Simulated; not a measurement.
# AlH4 (doublet): PBE, r2SCAN, B97M-V, PBE0, B3LYP over a scan of the distance Al1–H4 along a hydrogen transfer, cc-pVTZ

How well do these functionals follow the top wave-function level for AlH4 (doublet) over a scan of the distance Al1–H4 along a hydrogen transfer?

The runs use an electronic-structure code, Gaussian basis; cc-pVTZ, all electrons in the functionals.

Plan: PBE, r2SCAN, B97M-V, PBE0, B3LYP, at 1.586 Å; 1.630 Å; 1.717 Å; 1.805 Å; 1.893 Å.

9 further runs of the same task are left out: 9 for a known fault of the program.

## 1. The geometry

The geometry derives from fragments relaxed apart (PBE0/def2-TZVP) and kept rigid, so it is no stationary point. A hydrogen atom is moved between rigid fragments.

5 atoms, charge 0, spin multiplicity 2.

Atoms are counted from 1 here; the program's logs count them from 0.

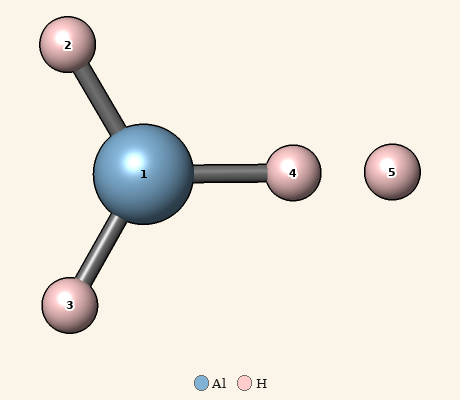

The geometry (aluminium light blue, hydrogen pink); atoms are numbered from 1 in the order of the file.

As a file:

```xyz
5
AlH4
Al   -0.0857    0.0000    0.0000
H    -0.8787    1.3734    0.0000
H    -0.8787   -1.3734    0.0000
H     1.5001    0.0000    0.0000
H     2.5523    0.0000    0.0000
```

No dispersion term is added; B97M-V holds VV10 nonlocal correlation. B3LYP takes the VWN-RPA correlation.

The geometry shown and the zero of energy belong to the point 1.586 Å. The yardstick, UCCSDT(Q), and other wave-function levels (R restricted, U unrestricted, valence and pair active spaces) come from earlier runs.

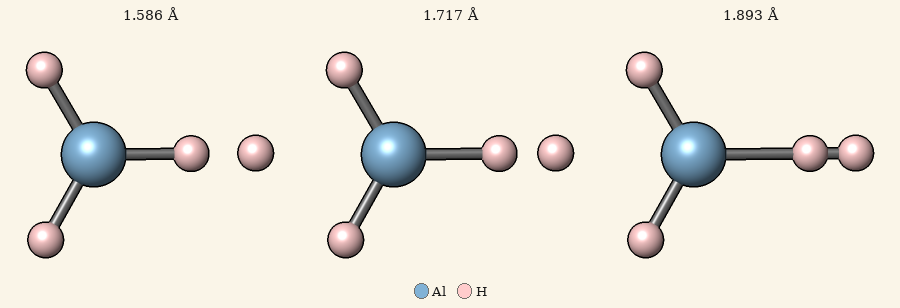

Three points of the scan; sticks are drawn by distance.

## 2. PBE, 1.586 Å

Input file in.yaml:

```yaml
crystal:
  periodic: [false, false, false]
  atoms:
    - {symbol: Al, position_ang: [-0.085736, 0.000000, 0.000000]}
    - {symbol: H, position_ang: [-0.878659, 1.373384, 0.000000]}
    - {symbol: H, position_ang: [-0.878659, -1.373384, 0.000000]}
    - {symbol: H, position_ang: [1.500112, 0.000000, 0.000000]}
    - {symbol: H, position_ang: [2.552264, 0.000000, 0.000000]}
basis:
  gaussian: {orbitals: cc-pVTZ}
magnetization: {spin_polarized: true, initial_magnetization: 1}
hamiltonian: {xc: {name: PBE}}
output: {orbitals: {seedname: orbitals}}
```

Command:

```sh
$ dft run in.yaml --threads 2 --pin off --events-out ev --progress --plain --max-ram 16896MiB --backend cuda --devices 0, --max-vram 18GiB
```

Standard output, cut to the lines that bear on the results:

```text
Functional definition: PBE
  name "PBE"
  cite "Perdew, Burke & Ernzerhof, Phys. Rev. Lett. 77, 3865 (1996) doi:10.1103/PhysRevLett.77.3865"
  parent pbe
[...]
513 factors; their error is unknown
[...]
mean field -6654.60878010 eV, -244.5523620129 hartree, gradient 9.3e-6 eV, S^2 0.753880; 4 other end points of the search recorded, 0 dependent functions left out
reference -6654.60882276 eV, -244.5523635807 hartree; 9, 8 occupied and 81, 82 virtual orbitals, 513 factors
Total energy: -6654.60882276 eV, -244.5523635807 hartree
```

Wall time 1.6 s (1 × H100 (card shared with other runs) with 2 threads of AMD EPYC 7R13, shared host); peak host memory 0.81 GiB.

From the report: ⟨S²⟩ of the determinant 0.754 (pure doublet: 0.75).

## 3. PBE, 1.630 Å

Input file in.yaml:

```yaml
crystal:
  periodic: [false, false, false]
  atoms:
    - {symbol: Al, position_ang: [-0.087171, 0.000000, 0.000000]}
    - {symbol: H, position_ang: [-0.880094, 1.373384, 0.000000]}
    - {symbol: H, position_ang: [-0.880094, -1.373384, 0.000000]}
    - {symbol: H, position_ang: [1.542829, 0.000000, 0.000000]}
    - {symbol: H, position_ang: [2.550829, 0.000000, 0.000000]}
basis:
  gaussian: {orbitals: cc-pVTZ}
magnetization: {spin_polarized: true, initial_magnetization: 1}
hamiltonian: {xc: {name: PBE}}
output: {orbitals: {seedname: orbitals}}
```

The command is unchanged.

Standard output, cut to the lines that bear on the results:

```text
Functional definition: PBE
  name "PBE"
  cite "Perdew, Burke & Ernzerhof, Phys. Rev. Lett. 77, 3865 (1996) doi:10.1103/PhysRevLett.77.3865"
  parent pbe
[...]
513 factors; their error is unknown
[...]
mean field -6654.69825876 eV, -244.5556502929 hartree, gradient 6.0e-5 eV, S^2 0.753959; 4 other end points of the search recorded, 0 dependent functions left out
reference -6654.69830133 eV, -244.5556518573 hartree; 9, 8 occupied and 81, 82 virtual orbitals, 513 factors
Total energy: -6654.69830133 eV, -244.5556518573 hartree
```

Run time: 1.6 s. Hardware: 1 × H100 (card shared with other runs) with 2 threads of AMD EPYC 7R13, shared host; peak host memory 0.81 GiB.

From the report: ⟨S²⟩ of the determinant 0.754 (pure doublet: 0.75).

From 1.586 Å: -8.6 kJ/mol.

## 4. PBE, 1.717 Å

Input file in.yaml:

```yaml
crystal:
  periodic: [false, false, false]
  atoms:
    - {symbol: Al, position_ang: [-0.089998, 0.000000, 0.000000]}
    - {symbol: H, position_ang: [-0.882922, 1.373384, 0.000000]}
    - {symbol: H, position_ang: [-0.882922, -1.373384, 0.000000]}
    - {symbol: H, position_ang: [1.627002, 0.000000, 0.000000]}
    - {symbol: H, position_ang: [2.548002, 0.000000, 0.000000]}
basis:
  gaussian: {orbitals: cc-pVTZ}
magnetization: {spin_polarized: true, initial_magnetization: 1}
hamiltonian: {xc: {name: PBE}}
output: {orbitals: {seedname: orbitals}}
```

Launched as before.

Standard output, cut to the lines that bear on the results:

```text
Functional definition: PBE
  name "PBE"
  cite "Perdew, Burke & Ernzerhof, Phys. Rev. Lett. 77, 3865 (1996) doi:10.1103/PhysRevLett.77.3865"
  parent pbe
[...]
513 factors; their error is unknown
[...]
mean field -6654.85271129 eV, -244.5613263189 hartree, gradient 8.6e-6 eV, S^2 0.753697; 4 other end points of the search recorded, 0 dependent functions left out
reference -6654.85275396 eV, -244.5613278869 hartree; 9, 8 occupied and 81, 82 virtual orbitals, 513 factors
Total energy: -6654.85275396 eV, -244.5613278869 hartree
```

Wall time 1.8 s (1 × H100 (card shared with other runs) with 2 threads of AMD EPYC 7R13, shared host); peak host memory 0.81 GiB.

From the report: ⟨S²⟩ of the determinant 0.754 (pure doublet: 0.75).

From 1.586 Å: -23.5 kJ/mol.

## 5. PBE, 1.805 Å

Input file in.yaml:

```yaml
crystal:
  periodic: [false, false, false]
  atoms:
    - {symbol: Al, position_ang: [-0.092858, 0.000000, 0.000000]}
    - {symbol: H, position_ang: [-0.885782, 1.373384, 0.000000]}
    - {symbol: H, position_ang: [-0.885782, -1.373384, 0.000000]}
    - {symbol: H, position_ang: [1.712142, 0.000000, 0.000000]}
    - {symbol: H, position_ang: [2.545142, 0.000000, 0.000000]}
basis:
  gaussian: {orbitals: cc-pVTZ}
magnetization: {spin_polarized: true, initial_magnetization: 1}
hamiltonian: {xc: {name: PBE}}
output: {orbitals: {seedname: orbitals}}
```

The command is unchanged.

Standard output, cut to the lines that bear on the results:

```text
Functional definition: PBE
  name "PBE"
  cite "Perdew, Burke & Ernzerhof, Phys. Rev. Lett. 77, 3865 (1996) doi:10.1103/PhysRevLett.77.3865"
  parent pbe
[...]
513 factors; their error is unknown
[...]
mean field -6654.96693812 eV, -244.5655240773 hartree, gradient 1.9e-6 eV, S^2 0.753029; 4 other end points of the search recorded, 0 dependent functions left out
reference -6654.96698125 eV, -244.5655256623 hartree; 9, 8 occupied and 81, 82 virtual orbitals, 513 factors
Total energy: -6654.96698125 eV, -244.5655256623 hartree
```

It took 1.3 s on 1 × H100 (card shared with other runs) with 2 threads of AMD EPYC 7R13, shared host; peak host memory 0.81 GiB.

From the report: ⟨S²⟩ of the determinant 0.753 (pure doublet: 0.75).

From 1.586 Å: -34.6 kJ/mol.

## 6. PBE, 1.893 Å

Input file in.yaml:

```yaml
crystal:
  periodic: [false, false, false]
  atoms:
    - {symbol: Al, position_ang: [-0.095718, 0.000000, 0.000000]}
    - {symbol: H, position_ang: [-0.888642, 1.373384, 0.000000]}
    - {symbol: H, position_ang: [-0.888642, -1.373384, 0.000000]}
    - {symbol: H, position_ang: [1.797282, 0.000000, 0.000000]}
    - {symbol: H, position_ang: [2.542282, 0.000000, 0.000000]}
basis:
  gaussian: {orbitals: cc-pVTZ}
magnetization: {spin_polarized: true, initial_magnetization: 1}
hamiltonian: {xc: {name: PBE}}
output: {orbitals: {seedname: orbitals}}
```

Launched as before.

Standard output, cut to the lines that bear on the results:

```text
Functional definition: PBE
  name "PBE"
  cite "Perdew, Burke & Ernzerhof, Phys. Rev. Lett. 77, 3865 (1996) doi:10.1103/PhysRevLett.77.3865"
  parent pbe
[...]
513 factors; their error is unknown
[...]
mean field -6654.97827748 eV, -244.5659407912 hartree, gradient 4.5e-6 eV, S^2 0.752332; 4 other end points of the search recorded, 0 dependent functions left out
reference -6654.97832139 eV, -244.5659424049 hartree; 9, 8 occupied and 81, 82 virtual orbitals, 513 factors
Total energy: -6654.97832139 eV, -244.5659424049 hartree
```

Run time: 1.6 s. Hardware: 1 × H100 (card shared with other runs) with 2 threads of AMD EPYC 7R13, shared host; peak host memory 0.81 GiB.

From the report: ⟨S²⟩ of the determinant 0.752 (pure doublet: 0.75).

From 1.586 Å: -35.7 kJ/mol.

## 7. r2SCAN, 1.586 Å

Input file in.yaml:

```yaml
crystal:
  periodic: [false, false, false]
  atoms:
    - {symbol: Al, position_ang: [-0.085736, 0.000000, 0.000000]}
    - {symbol: H, position_ang: [-0.878659, 1.373384, 0.000000]}
    - {symbol: H, position_ang: [-0.878659, -1.373384, 0.000000]}
    - {symbol: H, position_ang: [1.500112, 0.000000, 0.000000]}
    - {symbol: H, position_ang: [2.552264, 0.000000, 0.000000]}
basis:
  gaussian: {orbitals: cc-pVTZ}
magnetization: {spin_polarized: true, initial_magnetization: 1}
hamiltonian: {xc: {name: r2SCAN}}
output: {forces: true}
```

Same command.

Standard output:

```text
Functional definition: r2SCAN
  name "r2SCAN"
  cite "Furness, Kaplan, Ning, Perdew & Sun, J. Phys. Chem. Lett. 11, 8208 (2020) doi:10.1021/acs.jpclett.0c02405"
  cite "Furness, Kaplan, Ning, Perdew & Sun, J. Phys. Chem. Lett. 11, 9248 (2020) doi:10.1021/acs.jpclett.0c03077"
  parent r2scan
  parameter k0 = 0.174
  parameter k1 = 0.065
  parameter a1 = 4.9479
  exchange = r2scan_x(k0 = k0, k1 = k1, a1 = a1)
  correlation = r2scan_c
513 factors; their error is unknown
mean field evaluation 1: about -6657.1060 eV, gradient 9.6e0 eV
mean field evaluation 2: about -6657.7711 eV, gradient 3.7e0 eV
mean field evaluation 4: about -6657.8734 eV, gradient 2.5e-1 eV
mean field evaluation 8: about -6657.8657 eV, gradient 5.3e-3 eV
mean field evaluation 16: about -6655.5704 eV, gradient 7.3e0 eV
mean field -6657.86567275 eV, -244.6720506100 hartree, gradient 3.7e-5 eV, S^2 0.757984; 4 other end points of the search recorded, 0 dependent functions left out
the calculation of the forces begins
reference -6657.86568907 eV, -244.6720512099 hartree; 9, 8 occupied and 81, 82 virtual orbitals, 513 factors
Total energy: -6657.86568907 eV, -244.6720512099 hartree
Atom 0 at    -0.085736     0.000000     0.000000 Å, force    -1.846149     0.000000    -0.000000 eV/Å
Atom 1 at    -0.878659     1.373384     0.000000 Å, force    -0.086672     0.102197     0.000000 eV/Å
Atom 2 at    -0.878659    -1.373384     0.000000 Å, force    -0.086672    -0.102197     0.000000 eV/Å
Atom 3 at     1.500112     0.000000     0.000000 Å, force     1.880027    -0.000000    -0.000000 eV/Å
Atom 4 at     2.552264     0.000000     0.000000 Å, force     0.139466    -0.000000     0.000000 eV/Å
Dipole moment:    -0.079669    -0.000000    -0.000000 e Å
```

It took 2.2 s on 1 × H100 (card shared with other runs) with 2 threads of AMD EPYC 7R13, shared host; peak host memory 0.84 GiB.

From the report: ⟨S²⟩ of the determinant 0.758 (pure doublet: 0.75).

## 8. r2SCAN, 1.630 Å

Input file in.yaml:

```yaml
crystal:
  periodic: [false, false, false]
  atoms:
    - {symbol: Al, position_ang: [-0.087171, 0.000000, 0.000000]}
    - {symbol: H, position_ang: [-0.880094, 1.373384, 0.000000]}
    - {symbol: H, position_ang: [-0.880094, -1.373384, 0.000000]}
    - {symbol: H, position_ang: [1.542829, 0.000000, 0.000000]}
    - {symbol: H, position_ang: [2.550829, 0.000000, 0.000000]}
basis:
  gaussian: {orbitals: cc-pVTZ}
magnetization: {spin_polarized: true, initial_magnetization: 1}
hamiltonian: {xc: {name: r2SCAN}}
```

The command is unchanged.

Standard output, cut to the lines that bear on the results:

```text
Functional definition: r2SCAN
  name "r2SCAN"
  cite "Furness, Kaplan, Ning, Perdew & Sun, J. Phys. Chem. Lett. 11, 8208 (2020) doi:10.1021/acs.jpclett.0c02405"
  cite "Furness, Kaplan, Ning, Perdew & Sun, J. Phys. Chem. Lett. 11, 9248 (2020) doi:10.1021/acs.jpclett.0c03077"
  parent r2scan
[...]
513 factors; their error is unknown
[...]
mean field -6657.94533517 eV, -244.6749781501 hartree, gradient 3.1e-5 eV, S^2 0.758425; 4 other end points of the search recorded, 0 dependent functions left out
reference -6657.94535153 eV, -244.6749787513 hartree; 9, 8 occupied and 81, 82 virtual orbitals, 513 factors
Total energy: -6657.94535153 eV, -244.6749787513 hartree
```

It took 1.7 s on 1 × H100 (card shared with other runs) with 2 threads of AMD EPYC 7R13, shared host; peak host memory 0.83 GiB.

From the report: ⟨S²⟩ of the determinant 0.758 (pure doublet: 0.75).

From 1.586 Å: -7.7 kJ/mol.

## 9. r2SCAN, 1.717 Å

Input file in.yaml:

```yaml
crystal:
  periodic: [false, false, false]
  atoms:
    - {symbol: Al, position_ang: [-0.089998, 0.000000, 0.000000]}
    - {symbol: H, position_ang: [-0.882922, 1.373384, 0.000000]}
    - {symbol: H, position_ang: [-0.882922, -1.373384, 0.000000]}
    - {symbol: H, position_ang: [1.627002, 0.000000, 0.000000]}
    - {symbol: H, position_ang: [2.548002, 0.000000, 0.000000]}
basis:
  gaussian: {orbitals: cc-pVTZ}
magnetization: {spin_polarized: true, initial_magnetization: 1}
hamiltonian: {xc: {name: r2SCAN}}
output: {forces: true}
```

The command is unchanged.

Standard output:

```text
Functional definition: r2SCAN
  name "r2SCAN"
  cite "Furness, Kaplan, Ning, Perdew & Sun, J. Phys. Chem. Lett. 11, 8208 (2020) doi:10.1021/acs.jpclett.0c02405"
  cite "Furness, Kaplan, Ning, Perdew & Sun, J. Phys. Chem. Lett. 11, 9248 (2020) doi:10.1021/acs.jpclett.0c03077"
  parent r2scan
  parameter k0 = 0.174
  parameter k1 = 0.065
  parameter a1 = 4.9479
  exchange = r2scan_x(k0 = k0, k1 = k1, a1 = a1)
  correlation = r2scan_c
513 factors; their error is unknown
mean field evaluation 1: about -6657.2975 eV, gradient 9.9e0 eV
mean field evaluation 2: about -6657.9759 eV, gradient 4.0e0 eV
mean field evaluation 4: about -6658.0964 eV, gradient 2.3e-1 eV
mean field evaluation 8: about -6658.0887 eV, gradient 6.0e-3 eV
mean field evaluation 16: about -6656.5408 eV, gradient 5.9e0 eV
mean field evaluation 32: about -6658.0887 eV, gradient 2.1e-5 eV
mean field -6658.08865840 eV, -244.6802451814 hartree, gradient 2.1e-5 eV, S^2 0.758342; 4 other end points of the search recorded, 0 dependent functions left out
the calculation of the forces begins
reference -6658.08867490 eV, -244.6802457878 hartree; 9, 8 occupied and 81, 82 virtual orbitals, 513 factors
Total energy: -6658.08867490 eV, -244.6802457878 hartree
Atom 0 at    -0.089998     0.000000     0.000000 Å, force    -1.237520    -0.000000     0.000000 eV/Å
Atom 1 at    -0.882922     1.373384     0.000000 Å, force    -0.149863     0.143270    -0.000000 eV/Å
Atom 2 at    -0.882922    -1.373384     0.000000 Å, force    -0.149863    -0.143270    -0.000000 eV/Å
Atom 3 at     1.627002     0.000000     0.000000 Å, force     1.539702    -0.000000     0.000000 eV/Å
Atom 4 at     2.548002     0.000000     0.000000 Å, force    -0.002456    -0.000000    -0.000000 eV/Å
Dipole moment:     0.002070    -0.000000    -0.000000 e Å
```

Run time: 3.7 s. Hardware: 1 × H100 (card shared with other runs) with 2 threads of AMD EPYC 7R13, shared host; peak host memory 0.83 GiB.

From the report: ⟨S²⟩ of the determinant 0.758 (pure doublet: 0.75).

From 1.586 Å: -21.5 kJ/mol.

(Part 1 of 3 ends here.)
